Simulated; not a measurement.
CH$_{3}$AlS: single-point calculation

CH$_{3}$AlS, computed with RKS BLYP-d3bj/def2-TZVPP.

Some settings of this run were made unusual or wrong on purpose. The geometry comes from this level: PBE0-D4/def2-TZVP. Figures and captions count atoms from 1; the log counts them from 0 in places.

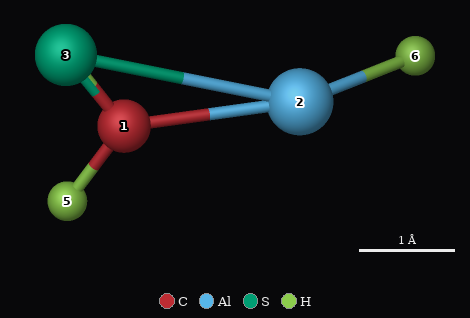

Figure 1. The structure as given in the input (ball-and-stick view, seen at a tilt; atoms are numbered from 1 in the order of the input). Sticks mark near contacts.

**Outcome**

- outcome: converged
- total energy: −15146.8194 eV
- mean-field energy: −15146.5569 eV
- dispersion energy: −0.2625 eV
- SCF solution under orbital rotations: stable
- largest force (length of the vector): 84969.957 eV/Å
- dipole moment: 1.64 D
- hardware: 2 threads of Arm Neoverse V1, 23 GiB of memory available, shared host
- wall time: 30 s (CPU time 59 s)
- peak memory: 0.47 GiB

**Diagnosis**

The input was spoiled on purpose: two atoms are placed far too close. The program still converged; that alone doesn't make its numbers results for the intended system.

**Input file**
```yaml
crystal:
  periodic: [false, false, false]
  atoms:
    - {symbol: C, position_ang: [-0.232493, -0.185651, -0.764286]}
    - {symbol: Al, position_ang: [0.239766, 0.501582, 0.957014]}
    - {symbol: S, position_ang: [-1.204360, -0.440929, -1.033998]}
    - {symbol: H, position_ang: [-1.254360, -0.440929, -1.033998]}
    - {symbol: H, position_ang: [0.382441, -0.029699, -1.647268]}
    - {symbol: H, position_ang: [0.377894, 1.602579, 2.064003]}
basis:
  gaussian: {orbitals: def2-TZVPP}
hamiltonian: {xc: {name: BLYP}, dispersion: d3bj}
accuracy: high
output: {forces: true}
```

Launch command:
```bash
dft run in.yaml --threads 2 --pin off --events-out ev --progress --plain --max-ram 4352MiB
```

**The program's output**
```
Functional definition: BLYP
  name "BLYP"
  cite "Becke, Phys. Rev. A 38, 3098 (1988) doi:10.1103/PhysRevA.38.3098"
  cite "Lee, Yang & Parr, Phys. Rev. B 37, 785 (1988) doi:10.1103/PhysRevB.37.785"
  parameter beta = 0.0042
  parameter a = 0.04918
  parameter b = 0.132
  parameter c = 0.2533
  parameter d = 0.349
  exchange = b88_x(beta = beta)
  correlation = lyp_c(a = a, b = b, c = c, d = d)
2314 factors; integrals over basis functions are off by at most 3.5e-9 eV
mean field evaluation 1: about -15094.5825 eV, gradient 1.9e2 eV
mean field evaluation 2: about -14639.9578 eV, gradient 3.1e2 eV
mean field evaluation 4: about -15077.2781 eV, gradient 1.2e2 eV
mean field evaluation 8: about -15146.3842 eV, gradient 6.0e-1 eV
mean field evaluation 16: about -15145.6075 eV, gradient 7.2e0 eV
mean field -15146.55681145 eV, -556.6256961159 hartree, gradient 7.7e-8 eV, S^2 0.000000; 2 other end points of the search recorded, 0 dependent functions left out
the calculation of the forces begins
reference -15146.55685717 eV, -556.6256977961 hartree; 19, 19 occupied and 138, 138 virtual orbitals, 2314 factors
Total energy: -15146.81935204 eV, -556.6353443045 hartree
Atom 0 at    -0.232493    -0.185651    -0.764286 Å, force   111.944966    31.815685    29.023805 eV/Å
Atom 1 at     0.239766     0.501582     0.957014 Å, force     1.478382    -0.981353     1.073581 eV/Å
Atom 2 at    -1.204360    -0.440929    -1.033998 Å, force 84853.242419   -25.945477   -26.388604 eV/Å
Atom 3 at    -1.254360    -0.440929    -1.033998 Å, force -84969.956861    -5.702859    -4.083989 eV/Å
Atom 4 at     0.382441    -0.029699    -1.647268 Å, force     3.442037     0.214331     0.511070 eV/Å
Atom 5 at     0.377894     1.602579     2.064003 Å, force    -0.150942     0.599673    -0.135863 eV/Å
Dipole moment:    -0.045279     0.152794    -0.301904 e Å
```
